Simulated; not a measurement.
# Ga_Ge in Ge₃N₄: formation energy and charge states

Ga on a Ge site (Ga_Ge) in Ge₃N₄ (P6₃/m), in a supercell of 56 atoms. The total energies were computed with PBEsol. Formation energies are given with chemical potentials of the pure elements. For Ge that is the Ge-rich limit. Other conditions shift all charge states alike, by an amount that depends on the compounds of Ga too. The solid line is the lowest formation energy, dotted lines continue each charge state, and the slope is the charge.

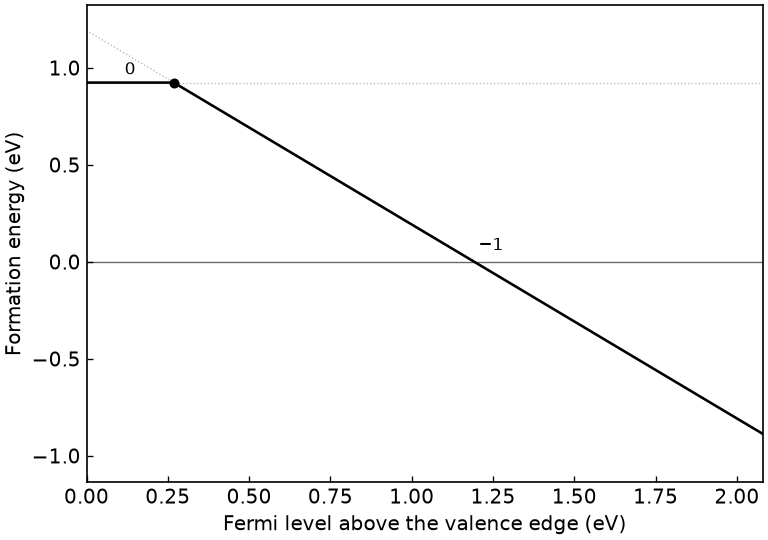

From the valence edge to the conduction edge the lowest charge state goes 0 → −1. The transition level is ε(0/−1) = 0.27 eV, counted from the valence edge. The formation energy is negative above about 1.2 eV; the crystal would take up the defect until the Fermi level leaves that range.

Charge states from +1 to −1 were run. In charge state +1 carriers would sit in a band of the host, so it is left out. The corrections for finite cell size reach 0.34 eV. PBEsol gives a gap of 2.08 eV, probably less than the measured one, and it can misplace deep levels by several tenths of an eV. Ga is taken from the pure element. If one of its compounds is more stable under these conditions, the defect costs more, by the same amount in every charge state. The host's structure is taken as given; whether Ge₃N₄ has it at room conditions isn't tested.

Wall times in the study that this comes from, which may hold more runs than are used here, all on 4 threads of Arm Neoverse V2, shared host:

| run | level | formula | atoms | charge | k-mesh | cutoff | runs | wall time |
| --- | --- | --- | --- | --- | --- | --- | --- | --- |
| relaxation of atoms | PBEsol | GaGe23N32 | 56 | -1 | 1×1×1 | 420 eV | 1 | 56 s |
| relaxation of atoms | PBEsol, spin-polarised | GaGe23N32 | 56 | 0 | 1×1×1 | 420 eV | 1 | 3.6 min |
| relaxation of atoms | PBEsol | GaGe23N32 | 56 | +1 | 1×1×1 | 420 eV | 1 | 86 s |
| relaxation of atoms | PBEsol, spin-polarised | GaGe23N32 | 56 | +1 | 1×1×1 | 420 eV | 1 | 2.8 min |
| relaxation of atoms | PBEsol | Ge3N4 | 28 | 0 | 1×1×2 | 420 eV | 1 | 8.8 s |
| SCF and bands | PBEsol | Ge3N4 | 14 | 0 | 4×4×9 | 420 eV | 2 | 78 to 82 s each |
| SCF, from a saved state | PBEsol | GaGe23N32 | 56 | -1 | 2×2×2 | 420 eV | 1 | 75 s |
| SCF, from a saved state | PBEsol, spin-polarised | GaGe23N32 | 56 | 0 | 2×2×2 | 420 eV | 3 | 2.5 to 3.1 min each |
| SCF and fields at the nuclei, from a saved state | PBEsol, spin-polarised | GaGe23N32 | 56 | 0 | 2×2×2 | 420 eV | 1 | 2.5 min |
| SCF, from a saved state | PBEsol | GaGe23N32 | 56 | +1 | 2×2×2 | 420 eV | 1 | 86 s |
| SCF and fields at the nuclei, from a saved state | PBEsol, spin-polarised | GaGe23N32 | 56 | +1 | 2×2×2 | 420 eV | 1 | 2.6 min |
| SCF | PBEsol | Ge3N4 | 28 | 0 | 2×2×4 | 420 eV | 1 | 17 s |
| place-levels (post-processing) | PBEsol | GaGe23N32 | 56 | 0 | – | – | 1 | 0.41 s |

Each time is that of one step. Some steps read the files of earlier runs, which need not all be listed here.
